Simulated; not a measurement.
In doubt: masses and optical values from hybrid runs of this build are listed as unsure (in some of the runs), which bears on the screening that GW takes from such a start.

The crystal is HfSiO4 (Hafnon).

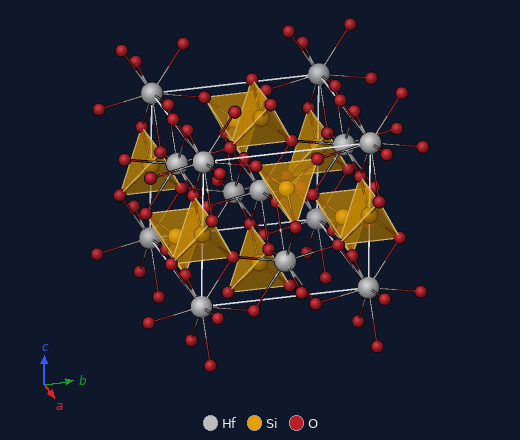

The structure (hafnium light grey, silicon orange, oxygen red). Some periodic images of atoms are drawn too.

```xyz
12
Lattice="-3.2862 3.2862 2.9816 3.2862 -3.2862 2.9816 3.2862 3.2862 -2.9816" Properties=species:S:1:pos:R:3 pbc="T T T"
Hf    0.0000    3.2862    1.4908
Hf    0.0000    0.0000    0.0000
Si    3.2862    0.0000    1.4908
Si    0.0000    0.0000    2.9816
O     3.2862    2.0736   -1.0746
O     4.4989    0.0000    0.4162
O     0.0000    1.2126    1.9070
O     2.0736    0.0000    0.4162
O     3.2862    1.2126    2.5654
O     1.2126    0.0000    4.0562
O     3.2863   -1.2126    2.5654
O     2.0736    3.2862    1.0746
```

The cell and positions come from the Crystallography Open Database and are kept as given unless a step says otherwise. Spin-orbit coupling is left out unless a run names it.

Gaps computed with an electronic-structure code without a self-energy: HSE06 7.27 eV, r2SCAN 6.02 eV and PBE0 8.05 eV.

What gap should G0W0 on HSE06 give (4×4×4 mesh, 328 empty bands, screening to 108 eV, PAW set soft_1 files)?

About 8.24 eV: on its mesh the run moves the gap from 7.29 eV by +0.96 eV, and the mesh misses the edges by 0.01 eV. Among the scalar-relativistic levels given, PBE0 is nearest (−0.19 eV). Bands and cutoff are finite, so the gap is not at the basis limit. The miss can reach some tenths of an eV and take either sign; the mesh is an error of its own. The many-body steps are scalar-relativistic: spin-orbit coupling is not in them.

Measured cost of this study's runs, whether or not they are used above (HfSiO4, 12 atoms), all on 1 × NVIDIA H100 80GB HBM3 (shared by up to 3 runs) with 4 threads of AMD EPYC 7R13 (Zen 3), shared host:

| run | level | k-mesh | cutoff | empty bands | screening cutoff | frequencies | runs | wall time |
| --- | --- | --- | --- | --- | --- | --- | --- | --- |
| SCF and bands | PBE | 6×6×6 | 420 eV | – | – | – | 1 | 8.8 s |
| G0W0 | PBE | 2×2×2 to 4×4×4 | 420 eV to 1240 eV | 116 to 706 | 54 eV to 180 eV | contour deformation; plasmon pole | 7 | 10 to 50 s each |
| SCF and bands | HSE06 | 4×4×4 | 420 eV | – | – | – | 1 | 31 s |
| SCF and bands | r2SCAN | 6×6×6 | 500 eV | – | – | – | 1 | 7.1 s |
| SCF and bands | PBE, spin-orbit | 6×6×6 | 420 eV | – | – | – | 1 | 16 s |
| G0W0 | HSE06 | 4×4×4 | 420 eV | 328 | 108 eV | contour deformation | 1 | 55 s |
| SCF and optical response | PBE | 6×6×6 | 420 eV | – | – | – | 1 | 29 s |
| dielectric response | PBE | 6×6×6 | 420 eV | – | – | – | 1 | 51 s |
| G0W0 | r2SCANh | 4×4×4 | 500 eV | 292 | 100 eV | contour deformation | 1 | 64 s |
| G0W0 (altered settings) | PBE | 1×1×1 | 420 eV | 135 | 60 eV | contour deformation | 1 | 9.1 s |
| SCF and bands | PBE0 | 4×4×4 | 420 eV | – | – | – | 1 | 45 s |
| SCF and bands | LDA | 6×6×6 | 420 eV | – | – | – | 1 | 8.6 s |
| G0W0 | PBE0 | 4×4×4 | 420 eV | 328 | 108 eV | contour deformation | 1 | 69 s |
| SCF and bands | dielectric-dependent PBE0 | 4×4×4 | 420 eV | – | – | – | 1 | 70 s |

[Paths, hosts, dates, memory and timing lines, banners, echoed tables and standing remarks are left out of the program output.]

[Logs are printed without paths, hosts, clocks, repeated set-up lines and the standing remarks that a program may print on its own settings, such as how far it seeks lower states.]

[Runs of the session that timed out or met a known fault of the program may be left out.]

[Cells called generated may have been cut or substituted from an entry of the Crystallography Open Database or the Materials Project.]

[Hosts, paths, dates, database ids (printed as entryN), source tags and the programs' standing remarks are cut or masked in the printed files.]
